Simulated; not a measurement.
**CH₂ (singlet): correlated methods under varied settings**

What do other methods and options give for CH₂ (singlet) at this geometry, and how long do they take?

Computed with an electronic-structure code, Gaussian basis. Level: the settings change from run to run.

15 further runs of the same task are left out: 3 that didn't finish, 12 set aside as unsound or not needed.

### 1 The system

The geometry is a PBE0/def2-TZVP stationary point (not a proven minimum).

3 atoms, charge 0, spin multiplicity 1.

Atoms are counted from 1 here; the program's logs count them from 0.

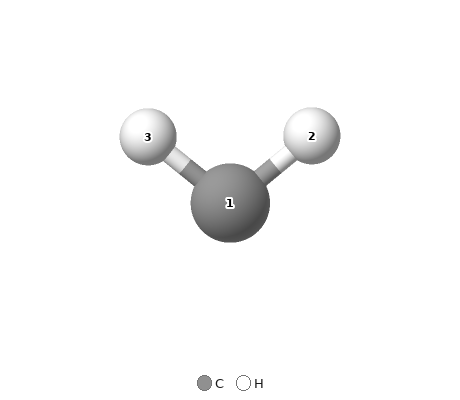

The structure; carbon grey, hydrogen white; atoms are numbered from 1 in the order of the file.

### 2 HF/cc-pVDZ

Contents of in.yaml:

```yaml
crystal:
  periodic: [false, false, false]
  atoms:
    - {symbol: C, position_ang: [0.000000, -0.101062, 0.000000]}
    - {symbol: H, position_ang: [0.000000, 0.602132, -0.862093]}
    - {symbol: H, position_ang: [0.000000, 0.602132, 0.862093]}
basis:
  gaussian: {orbitals: cc-pVDZ}
magnetization: {spin_polarized: true, initial_magnetization: 0}
hamiltonian: {xc: hf}
scf: {lower_state_search: full}
output: {forces: true, orbitals: {seedname: orbitals}}
```

The run is started by

```console
dft run in.yaml --threads 1 --pin off --events-out ev --progress --plain --max-ram 2393MiB
```

The program printed:

```text
Functional definition: HF
  name "HF"
  cite "Fock, Z. Phys. 61, 126 (1930) doi:10.1007/BF01340294"
  parent pbe
  exchange = exact_x
  correlation = 0
221 factors; integrals over basis functions are off by at most 5.7e-4 eV
mean field evaluation 1: about -1057.6904 eV, gradient 6.3e0 eV
mean field evaluation 2: about -1057.6899 eV, gradient 6.3e0 eV
mean field evaluation 4: about -1058.0046 eV, gradient 3.4e-1 eV
mean field evaluation 8: about -1058.0070 eV, gradient 1.8e-5 eV
mean field evaluation 16: about -1058.5033 eV, gradient 8.3e-6 eV
mean field evaluation 32: about -1058.4769 eV, gradient 7.7e-1 eV
mean field evaluation 64: about -1057.6085 eV, gradient 3.5e0 eV
mean field -1058.50328775 eV, -38.8992783455 hartree, gradient 8.7e-6 eV, S^2 0.710073; 7 other end points of the search recorded, 0 dependent functions left out
the calculation of the forces begins
reference -1058.50328775 eV, -38.8992783455 hartree; 4, 4 occupied and 20, 20 virtual orbitals, 221 factors
Total energy: -1058.50328775 eV, -38.8992783455 hartree
Atom 0 at     0.000000    -0.101062     0.000000 Å, force     0.000004     1.576893     0.000000 eV/Å
Atom 1 at     0.000000     0.602132    -0.862093 Å, force    -0.000002    -0.788447    -0.183393 eV/Å
Atom 2 at     0.000000     0.602132     0.862093 Å, force    -0.000002    -0.788447     0.183393 eV/Å
Dipole moment:    -0.000000     0.274528     0.000000 e Å
```

It took 0.15 s on 1 thread of Arm Neoverse V1, shared host.

From the report: ⟨S²⟩ of the determinant 0.710 (pure singlet: 0.00). The determinant is far from a pure spin state, so its energy mixes those of several spin states (harmless only where they are near-degenerate, as at dissociation).

### 3 MP2 on UHF/6-31++G**

Contents of in.yaml:

```yaml
crystal:
  periodic: [false, false, false]
  atoms:
    - {symbol: C, position_ang: [0.000000, -0.101062, 0.000000]}
    - {symbol: H, position_ang: [0.000000, 0.602132, -0.862093]}
    - {symbol: H, position_ang: [0.000000, 0.602132, 0.862093]}
basis:
  gaussian: {orbitals: "6-31++G**"}
magnetization: {spin_polarized: true, initial_magnetization: 0}
correlation: {method: mp2, electrons: outside_noble_gas}
accuracy: high
```

Same command.

The program printed:

```text
Functional definition: HF
  name "HF"
  cite "Fock, Z. Phys. 61, 126 (1930) doi:10.1007/BF01340294"
  parent pbe
  exchange = exact_x
  correlation = 0
585 factors; integrals over basis functions are off by at most 3.2e-9 eV
mean field evaluation 1: about -1057.6367 eV, gradient 6.8e0 eV
mean field evaluation 2: about -1057.6364 eV, gradient 6.8e0 eV
mean field evaluation 4: about -1057.9873 eV, gradient 5.2e-1 eV
mean field evaluation 8: about -1057.9916 eV, gradient 3.6e-5 eV
mean field evaluation 16: about -1058.4272 eV, gradient 1.7e0 eV
mean field evaluation 32: about -1057.9916 eV, gradient 1.7e-8 eV
mean field -1058.47346082 eV, -38.8981822260 hartree, gradient 3.2e-8 eV, S^2 0.706119; 8 other end points of the search recorded, 0 dependent functions left out
1 core orbitals not correlated: weight in the atoms' cores, before any rotation towards them, 1.000 or more for the frozen orbitals, at most 0.000 for the correlated occupied ones
reference -1058.47346082 eV, -38.8981822260 hartree; 3, 3 occupied and 27, 27 virtual orbitals, 585 factors
second order -2.75009882 eV of doubles, -0.00000000 eV of singles
Total energy: -1061.22355963 eV, -38.9992464934 hartree
```

Run time: 0.27 s. Hardware: 1 thread of Arm Neoverse V1, shared host.

From the report: ⟨S²⟩ of the determinant 0.706 (pure singlet: 0.00). The determinant is far from a pure spin state, so its energy mixes those of several spin states (harmless only where they are near-degenerate, as at dissociation).

### 4 MP2 on RHF/cc-pVDZ

in.yaml, as its differences from that of step 3:

```diff
@@ -7,5 +7,5 @@
 basis:
-  gaussian: {orbitals: "6-31++G**"}
-magnetization: {spin_polarized: true, initial_magnetization: 0}
+  gaussian: {orbitals: cc-pVDZ}
+magnetization: {spin_polarized: false}
 correlation: {method: mp2, electrons: outside_noble_gas}
-accuracy: high
+output: {forces: true}
```

Launched as before.

The program printed, shortened:

```text
Functional definition: HF
  name "HF"
  cite "Fock, Z. Phys. 61, 126 (1930) doi:10.1007/BF01340294"
  parent pbe
[...]
221 factors; integrals over basis functions are off by at most 5.7e-4 eV
[...]
mean field -1058.00697330 eV, -38.8810391259 hartree, gradient 3.9e-6 eV, S^2 0.000000; 0 other end points of the search recorded, 0 dependent functions left out; unrestricted orbitals would lower it
1 core orbitals not correlated: weight in the atoms' cores, before any rotation towards them, 1.000 or more for the frozen orbitals, at most 0.000 for the correlated occupied ones
reference -1058.00697330 eV, -38.8810391259 hartree; 3, 3 occupied and 20, 20 virtual orbitals, 221 factors
second order -3.00147611 eV of doubles, -0.00000000 eV of singles
[...]
Total energy: -1061.00844941 eV, -38.9913413386 hartree
Atom 0 at     0.000000    -0.101062     0.000000 Å, force    -0.000000    -0.392376     0.000000 eV/Å
Atom 1 at     0.000000     0.602132    -0.862093 Å, force     0.000000     0.196188    -0.194176 eV/Å
Atom 2 at     0.000000     0.602132     0.862093 Å, force     0.000000     0.196188     0.194176 eV/Å
Dipole moment:    -0.000000     0.391363     0.000000 e Å
```

It took 0.12 s on 1 thread of Arm Neoverse V1, shared host.

### 5 CCSDT(Q)/B/STO-3G

in.yaml, as its differences from that of step 4:

```diff
@@ -7,5 +7,6 @@
 basis:
-  gaussian: {orbitals: cc-pVDZ}
-magnetization: {spin_polarized: false}
-correlation: {method: mp2, electrons: outside_noble_gas}
+  gaussian: {orbitals: STO-3G}
+magnetization: {spin_polarized: true, initial_magnetization: 0}
+hamiltonian: {xc: {name: PBE}}
+correlation: {method: ccsdt_q_b, electrons: valence}
 output: {forces: true}
```

The command is unchanged.

The program printed, shortened:

```text
Functional definition: PBE
  name "PBE"
  cite "Perdew, Burke & Ernzerhof, Phys. Rev. Lett. 77, 3865 (1996) doi:10.1103/PhysRevLett.77.3865"
  parent pbe
[...]
92 factors; integrals over basis functions are off by at most 1.6e-8 eV
[...]
mean field -1049.49345472 eV, -38.5681730889 hartree, gradient 7.0e-6 eV, S^2 0.717289; 5 other end points of the search recorded, 0 dependent functions left out
1 core orbitals not correlated: weight in the atoms' cores, before any rotation towards them, 1.000 or more for the frozen orbitals, at most 0.000 for the correlated occupied ones
reference -1044.83785828 eV, -38.3970830752 hartree; 3, 3 occupied and 3, 3 virtual orbitals, 92 factors
second order -0.76542947 eV of doubles, -0.02303202 eV of singles
cycle   1  -1.05084591 eV  change   -2.6e-1 eV  update   4.1e-2
[...]
cycle  21  -0.96009336 eV  change    6.0e-7 eV  update   3.7e-7
perturbative correction -0.00208141 eV, -0.0000764904 hartree
[...]
Total energy: -1045.80003304 eV, -38.4324423457 hartree
Atom 0 at     0.000000    -0.101062     0.000000 Å, force    -0.000000    -2.256272    -0.000000 eV/Å
Atom 1 at     0.000000     0.602132    -0.862093 Å, force     0.000000     1.128136    -0.987307 eV/Å
Atom 2 at     0.000000     0.602132     0.862093 Å, force     0.000000     1.128136     0.987307 eV/Å
Dipole moment:     0.000000     0.276314     0.000000 e Å
```

Wall time 3.2 s (1 thread of Arm Neoverse V1, shared host).

From the report: ⟨S²⟩ of the determinant 0.717 (pure singlet: 0.00); correlation -0.9622 eV; T1 0.170; largest double amplitude 0.30. The determinant is far from a pure spin state, so its energy mixes those of several spin states (harmless only where they are near-degenerate, as at dissociation). The orbitals are Kohn-Sham ones, so correlation energy and T1 don't compare with those on Hartree-Fock orbitals.

### 6 CCSDT(Q) on UHF/cc-pVDZ

Contents of in.yaml:

```yaml
crystal:
  periodic: [false, false, false]
  atoms:
    - {symbol: C, position_ang: [0.000000, -0.101062, 0.000000]}
    - {symbol: H, position_ang: [0.000000, 0.602132, -0.862093]}
    - {symbol: H, position_ang: [0.000000, 0.602132, 0.862093]}
basis:
  gaussian: {orbitals: cc-pVDZ}
magnetization: {spin_polarized: true, initial_magnetization: 0}
correlation: {method: ccsdt_q, electrons: outside_noble_gas}
accuracy: high
```

Launched as before.

The program printed, shortened:

```text
Functional definition: HF
  name "HF"
  cite "Fock, Z. Phys. 61, 126 (1930) doi:10.1007/BF01340294"
  parent pbe
[...]
465 factors; integrals over basis functions are off by at most 2.4e-9 eV
[...]
mean field -1058.50329339 eV, -38.8992785528 hartree, gradient 2.2e-8 eV, S^2 0.710075; 8 other end points of the search recorded, 0 dependent functions left out
determinant -1058.50329339 eV, -38.8992785528 hartree, with singles and doubles -1061.81919412 eV, -39.0211356572 hartree
determinant -1057.65216807 eV, -38.8680002742 hartree, with singles and doubles -1061.33288001 eV, -39.0032639430 hartree
determinant -1058.50329339 eV, -38.8992785528 hartree, with singles and doubles -1061.82074436 eV, -39.0211926273 hartree
determinant -1057.65216807 eV, -38.8680002742 hartree, with singles and doubles -1061.35792561 eV, -39.0041843521 hartree
determinant -1058.00697529 eV, -38.8810391991 hartree, with singles and doubles -1061.77056144 eV, -39.0193484392 hartree
1 core orbitals not correlated: weight in the atoms' cores, before any rotation towards them, 1.000 or more for the frozen orbitals, at most 0.000 for the correlated occupied ones
reference -1058.50329339 eV, -38.8992785528 hartree; 3, 3 occupied and 20, 20 virtual orbitals, 465 factors
second order -2.68212022 eV of doubles, -0.00000000 eV of singles
cycle   1  -3.13555716 eV  change   -4.5e-1 eV  update   4.6e-2
[...]
cycle  93  -3.36399222 eV  change  -2.7e-10 eV  update  1.6e-10
perturbative correction -0.00714040 eV, -0.0002624050 hartree
Total energy: -1061.87442602 eV, -39.0231653918 hartree
```

Wall time 6 s (1 thread of Arm Neoverse V1, shared host).

From the report: ⟨S²⟩ of the determinant 0.710 (pure singlet: 0.00); correlation -3.3711 eV; T1 0.208; largest double amplitude 0.28. The determinant is far from a pure spin state, so its energy mixes those of several spin states (harmless only where they are near-degenerate, as at dissociation).

### 7 CCSDT/aug-cc-pVDZ

in.yaml, as its differences from that of step 6:

```diff
@@ -7,5 +7,6 @@
 basis:
-  gaussian: {orbitals: cc-pVDZ}
+  gaussian: {orbitals: aug-cc-pVDZ}
 magnetization: {spin_polarized: true, initial_magnetization: 0}
-correlation: {method: ccsdt_q, electrons: outside_noble_gas}
-accuracy: high
+hamiltonian: {xc: {name: B3LYP}, pseudopotentials: {relativity: scalar}}
+correlation: {method: ccsdt, electrons: valence}
+scf: {lower_state_search: full}
```

The command is unchanged.

The program printed, shortened:

```text
Functional definition: B3LYP
  name "B3LYP"
  cite "Stephens, Devlin, Chabalowski & Frisch, J. Phys. Chem. 98, 11623 (1994) doi:10.1021/j100096a001"
  cite "Becke, Phys. Rev. A 38, 3098 (1988) doi:10.1103/PhysRevA.38.3098"
  cite "Lee, Yang & Parr, Phys. Rev. B 37, 785 (1988) doi:10.1103/PhysRevB.37.785"
  cite "Vosko, Wilk & Nusair, Can. J. Phys. 58, 1200 (1980) doi:10.1139/p80-159"
[...]
648 factors; integrals over basis functions are off by at most 2.0e-7 eV
[...]
mean field -1065.63079113 eV, -39.1612092637 hartree, gradient 1.2e-6 eV, S^2 0.558312; 5 other end points of the search recorded, 0 dependent functions left out
1 core orbitals not correlated: weight in the atoms' cores, before any rotation towards them, 1.000 or more for the frozen orbitals, at most 0.000 for the correlated occupied ones
reference -1058.78472842 eV, -38.9096210993 hartree; 3, 3 occupied and 37, 37 virtual orbitals, 648 factors
second order -2.93814091 eV of doubles, -0.09584759 eV of singles
cycle   1  -3.45399566 eV  change   -4.2e-1 eV  update   4.6e-2
[...]
cycle  32  -3.70378265 eV  change    3.8e-7 eV  update   3.0e-7
Total energy: -1062.48851107 eV, -39.0457326013 hartree
Relativity: scalar
```

Run time: 9 s. Hardware: 1 thread of Arm Neoverse V1, shared host.

From the report: ⟨S²⟩ of the determinant 0.558 (pure singlet: 0.00); correlation -3.7038 eV; T1 0.054; largest double amplitude 0.06. The determinant is far from a pure spin state, so its energy mixes those of several spin states (harmless only where they are near-degenerate, as at dissociation). The orbitals are Kohn-Sham ones, so correlation energy and T1 don't compare with those on Hartree-Fock orbitals.

### 8 All runs side by side

Where basis and cores are those of an earlier FCI/cc-pVDZ run (-1061.8750 eV), and the state is the same kind, the miss against it is given.

| level | correlated | functions | energy (eV) | from FCI (meV) | time |
| --- | --- | --- | --- | --- | --- |
| HF/cc-pVDZ |  | 24 | -1058.5033 | 3371.7 | 0.15 s |
| MP2 on UHF/6-31++G** | outside noble gas | 31 | -1061.2236 |  | 0.27 s |
| MP2 on RHF/cc-pVDZ | outside noble gas | 24 | -1061.0084 | 866.5 | 0.12 s |
| CCSDT(Q)/B/STO-3G (on PBE orbitals) | valence | 7 | -1045.8000 |  | 3.2 s |
| CCSDT(Q) on UHF/cc-pVDZ | outside noble gas | 24 | -1061.8744 | 0.6 | 6 s |
| CCSDT/aug-cc-pVDZ (on B3LYP orbitals, relativity set) | valence | 41 | -1062.4885 |  | 9 s |

### 9 Results

```
quantity                                                       value
    runs                                                           6
quickest                                  MP2 on RHF/cc-pVDZ, 0.12 s
 slowest  CCSDT/aug-cc-pVDZ (on B3LYP orbitals, relativity set), 9 s
```

In words: Total energies in different bases, with other cores or another treatment of relativity can't be set against each other. CCSDT/aug-cc-pVDZ (on B3LYP orbitals, relativity set) took 75 times as long as MP2 on RHF/cc-pVDZ; the jobs differ in more than the method. Among the correlated runs with a miss given, it spans +1 to +867 meV. Hartree-Fock, CASSCF and CASCI lack dynamic correlation by design.
